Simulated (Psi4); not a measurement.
**NClO (nitrosyl chloride): a chain of runs**

Aim: a structure relaxation (BLYP/def2-TZVP), then vibrational wavenumbers of NClO (nitrosyl chloride). 

The results are computed with Psi4 1.11.

**What was measured.**

NIST CCCBDB quotes, for the gas: dipole moment 1.9 D.

The runs below are set against these values where they give the same quantity.

### Step 1. The molecule

NClO: 3 atoms, total charge 0, spin state singlet. SMILES: `O=NCl`. Geometry: relaxed at GFN2-xTB (4 decimals). The run starts from this shape.

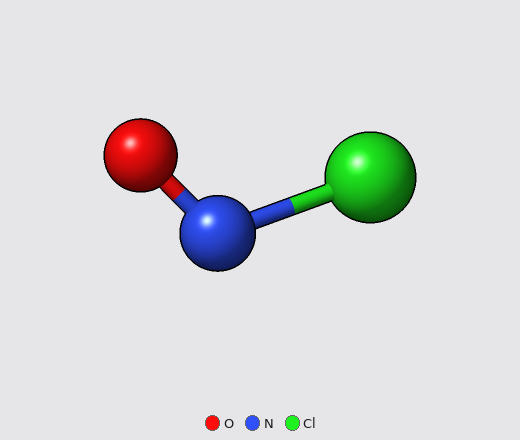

Viewed from a chosen angle; oxygen red, nitrogen blue, chlorine green.

### Step 2. A structure relaxation at BLYP/def2-TZVP (density fitting) (run 1)

The input, clno.sdf:

```

     RDKit          3D

  3  2  0  0  0  0  0  0  0  0999 V2000
    0.9954   -0.3260    0.5127 O   0  0  0  0  0  0  0  0  0  0  0  0
    0.0059   -0.5514   -0.0561 N   0  0  0  0  0  0  0  0  0  0  0  0
   -1.0013    0.8774   -0.4566 Cl  0  0  0  0  0  0  0  0  0  0  0  0
  2  1  2  0
  3  2  1  0
M  END
$$$$
```

The input, run_ase.py:

```python
import numpy as np
from ase.calculators.psi4 import Psi4
from ase.io import read
from ase.optimize import LBFGS

atoms = read('clno.sdf')
calc = Psi4(atoms=atoms, method='blyp', basis='def2-TZVP', memory='1600MB', num_threads=1, charge=0, multiplicity=1, label='psi4-calc')
atoms.calc = calc

opt = LBFGS(atoms)
done = opt.run(fmax=0.01, steps=40)
print('converged:', done)
for s, p in zip(atoms.symbols, atoms.positions):
    print(f'{s:2s} {p[0]:12.6f} {p[1]:12.6f} {p[2]:12.6f}')
```

Launch:

```console
$ python run_ase.py
```

psi4-calc.dat:

```text
[...]
  Running in c1 symmetry.
[...]
  Nuclear repulsion =   83.127911346060614
[...]
  Multiplicity = 1
[...]
  Nalpha       = 16
  Nbeta        = 16
[...]
    Number of basis functions: 99
[...]
   @DF-RKS iter   1:  -590.10077981979555   -2.82454e-01   4.69674e-03 ADIIS/DIIS
[...]
   @DF-RKS iter  12:  -590.16535566161667   -2.48974e-11   6.94440e-09 DIIS
[...]
    Orbital Energies [Eh]
    ---------------------
    Doubly Occupied:
       1A   -100.713737     2A    -18.946574     3A    -14.223648
       4A     -9.160987     5A     -6.990457     6A     -6.984385
       7A     -6.981509     8A     -1.197449     9A     -0.737027
      10A     -0.636779    11A     -0.509789    12A     -0.506033
      13A     -0.478224    14A     -0.277732    15A     -0.271954
      16A     -0.264111
[...]
  @DF-RKS Final Energy:  -590.16535566161667
   => Energetics <=
    Nuclear Repulsion Energy =             83.1279113460606141
    One-Electron Energy =                -977.7080341011838982
    Two-Electron Energy =                 347.9806174362122420
    DFT Exchange-Correlation Energy =     -43.5658503427056729
    Empirical Dispersion Energy =           0.0000000000000000
    VV10 Nonlocal Energy =                  0.0000000000000000
    Total Energy =                       -590.1653556616166725
[...]
 Multipole Moments:
 ------------------------------------------------------------------------------------
     Multipole            Electronic (a.u.)      Nuclear  (a.u.)        Total (a.u.)
 ------------------------------------------------------------------------------------
 L = 1.  Multiply by 2.5417464519 to convert [e a0] to [Debye]
 Dipole X            :         -0.1753301            0.7185210            0.5431910
 Dipole Y            :          0.1537427           -0.6195927           -0.4658501
 Dipole Z            :         -0.0799402            0.3287291            0.2487889
 Magnitude           :                                                    0.7576072
[...]
  -Total Gradient:
     Atom            X                  Y                   Z
    ------   -----------------  -----------------  -----------------
       1       -0.000126694913    -0.000097649071    -0.000080232528
       2        0.000097594330     0.000098313174     0.000064289405
       3        0.000008973253    -0.000033479033     0.000001334832
[...]
```

Standard output:

```text
Step     Time          Energy          fmax
LBFGS:    0 hh:mm:ss   -16058.959701        2.383780
LBFGS:    1 hh:mm:ss   -16059.082217        1.561929
LBFGS:    2 hh:mm:ss   -16059.174948        2.267838
LBFGS:    3 hh:mm:ss   -16059.198394        1.247596
LBFGS:    4 hh:mm:ss   -16059.208738        0.405190
LBFGS:    5 hh:mm:ss   -16059.213464        0.315387
LBFGS:    6 hh:mm:ss   -16059.216699        0.235728
LBFGS:    7 hh:mm:ss   -16059.217284        0.060782
LBFGS:    8 hh:mm:ss   -16059.217311        0.009202
converged: True
O      1.033859    -0.360957     0.530102
N      0.069691    -0.620958    -0.028481
Cl    -1.103341     0.982277    -0.501467
```

Wall time 20 s (1 thread of Intel Xeon 6975P-C (Granite Rapids), shared host); peak memory 0.49 GiB.

Steps, from the record of the run:

```csv
step,energy from the first frame kept (eV),largest force (eV/Å)
0,0.0000,2.3838
1,-0.1225,1.5619
2,-0.2152,2.2678
3,-0.2387,1.2476
4,-0.2490,0.4052
5,-0.2538,0.3154
6,-0.2570,0.2357
7,-0.2576,0.0608
8,-0.2576,0.0092
```

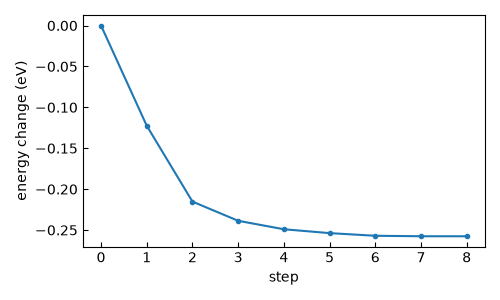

Energy along the run.

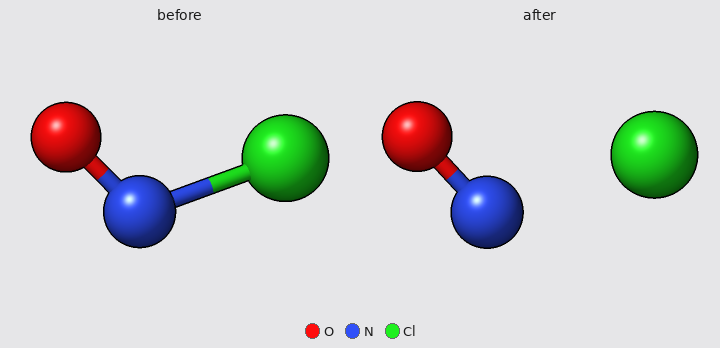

Before and after, at one scale.

After the run. Bond lengths: O1–N2 1.144 Å, N2–Cl3 2.042 Å. Angles: O1–N2–Cl3 114.8°.

### Step 3. Vibrational wavenumbers at BLYP/def2-TZVP (density fitting) (run 2)

The input, clno.sdf:

```

     RDKit          3D

  3  2  0  0  0  0  0  0  0  0999 V2000
    1.0656   -0.3938    0.5440 O   0  0  0  0  0  0  0  0  0  0  0  0
    0.1014   -0.6538   -0.0146 N   0  0  0  0  0  0  0  0  0  0  0  0
   -1.0716    0.9494   -0.4876 Cl  0  0  0  0  0  0  0  0  0  0  0  0
  2  1  2  0
  3  2  1  0
M  END
$$$$
```

The input, clno_ase.py:

```python
import numpy as np
from ase.calculators.psi4 import Psi4
from ase.io import read
from ase.vibrations import Vibrations

mol = read('clno.sdf')
calc = Psi4(atoms=mol, method='blyp', basis='def2-TZVP', memory='1600MB', num_threads=1, charge=0, multiplicity=1, label='psi4-calc')
mol.calc = calc

vib = Vibrations(mol, delta=0.02)
vib.run()
vib.summary()
```

Launch:

```console
$ python clno_ase.py
```

psi4-calc.dat:

```text
[...]
  Running in c1 symmetry.
[...]
  Nuclear repulsion =   83.269342295348480
[...]
  Multiplicity = 1
[...]
  Nalpha       = 16
  Nbeta        = 16
[...]
    Number of basis functions: 99
[...]
   @DF-RKS iter   1:  -590.10099947397862   -2.80547e-01   4.69888e-03 ADIIS/DIIS
[...]
   @DF-RKS iter  12:  -590.16535012732788   -1.64846e-11   5.02489e-09 DIIS
[...]
    Orbital Energies [Eh]
    ---------------------
    Doubly Occupied:
       1A   -100.714034     2A    -18.945832     3A    -14.223346
       4A     -9.161315     5A     -6.990796     6A     -6.984702
       7A     -6.981829     8A     -1.197018     9A     -0.737764
      10A     -0.636359    11A     -0.509440    12A     -0.505803
      13A     -0.477981    14A     -0.278084    15A     -0.271914
      16A     -0.264413
[...]
  @DF-RKS Final Energy:  -590.16535012732788
   => Energetics <=
    Nuclear Repulsion Energy =             83.2693422953484799
    One-Electron Energy =                -977.9896819105363193
    Two-Electron Energy =                 348.1219784916081039
    DFT Exchange-Correlation Energy =     -43.5669890037481409
    Empirical Dispersion Energy =           0.0000000000000000
    VV10 Nonlocal Energy =                  0.0000000000000000
    Total Energy =                       -590.1653501273278835
[...]
 Multipole Moments:
 ------------------------------------------------------------------------------------
     Multipole            Electronic (a.u.)      Nuclear  (a.u.)        Total (a.u.)
 ------------------------------------------------------------------------------------
 L = 1.  Multiply by 2.5417464519 to convert [e a0] to [Debye]
 Dipole X            :         -0.1804175            0.7185149            0.5380974
 Dipole Y            :          0.1579350           -0.6195778           -0.4616428
 Dipole Z            :         -0.0801391            0.3202646            0.2401254
 Magnitude           :                                                    0.7485473
[...]
  -Total Gradient:
     Atom            X                  Y                   Z
    ------   -----------------  -----------------  -----------------
       1       -0.000791619108     0.000302031502    -0.000397771158
       2        0.000171985817     0.000028100348     0.000097481110
       3        0.000600354318    -0.000363712613     0.000285770911
[...]
```

Standard output:

```text
---------------------
  #    meV     cm^-1
---------------------
  0    5.2i     42.3i
  1    0.7i      5.4i
  2    0.4i      2.9i
  3    0.2i      1.6i
  4    0.1       0.4
  5    0.4       2.9
  6   39.0     314.2
  7   71.6     577.2
  8  224.6    1811.7
---------------------
Zero-point energy: 0.168 eV
```

Wall time 42 s (1 thread of Intel Xeon 6975P-C (Granite Rapids), shared host); peak memory 0.61 GiB.

### Step 4. Outcome

| quantity | value |
| --- | --- |
| run 1, BLYP/def2-TZVP: total energy at the end | -590.16536 Eh |
| run 1, BLYP/def2-TZVP: dipole moment | 1.93 D |
| run 1, BLYP/def2-TZVP: HOMO energy | -7.19 eV |
| run 1, BLYP/def2-TZVP: LUMO energy | -4.98 eV |
| run 1, BLYP/def2-TZVP: HOMO–LUMO gap | 2.21 eV |

In words: The optimisation (run 1, BLYP/def2-TZVP) took 8 steps and changed the energy by -0.258 eV. The measured dipole moment is 1.90 D (NIST CCCBDB); the computed value is 0.03 D (1.3 %) too high.
